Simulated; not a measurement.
# Counting the atoms in a cell of Be₂B

Be₂B in the cubic space group Fm3̄m, with a = 4.569 Å. This is the relaxed structure, by PBE.

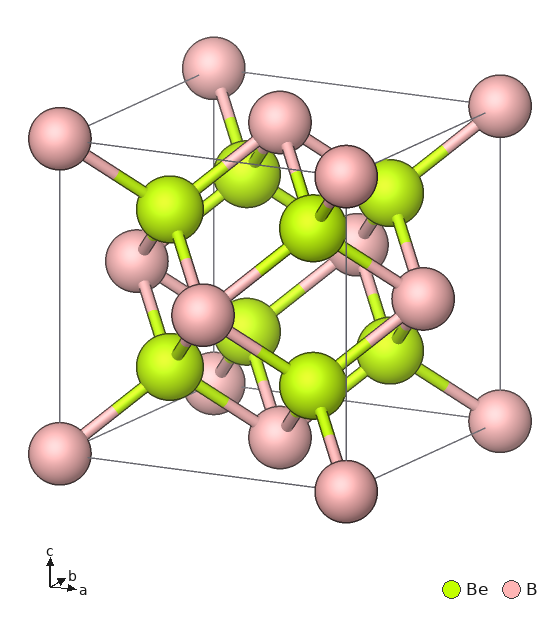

An atom on a face belongs half to this cell, one on an edge a quarter and one at a corner an eighth, since the neighbouring cells share it. That gives:

| element | place | drawn | share of each | atoms |
| --- | --- | --- | --- | --- |
| Be | inside | 8 | 1 | 8 |
| B | at a corner | 8 | 1/8 | 1 |
| B | on a face | 6 | 1/2 | 3 |

So the cell holds 8 Be and 4 B, which is four formula units of Be₂B.

Its volume is 95.40 Å³ and the atoms in it weigh 115.34 u, so the density is 115.34 × 1.6605 / 95.40 = 2.01 g/cm³.

Cost of the run (cell relaxation, PBE, Be2B, 3 atoms, k-mesh 14×14×14, cutoff 420 eV): 4 s of wall time on 4 threads of Arm Neoverse V1, shared host.
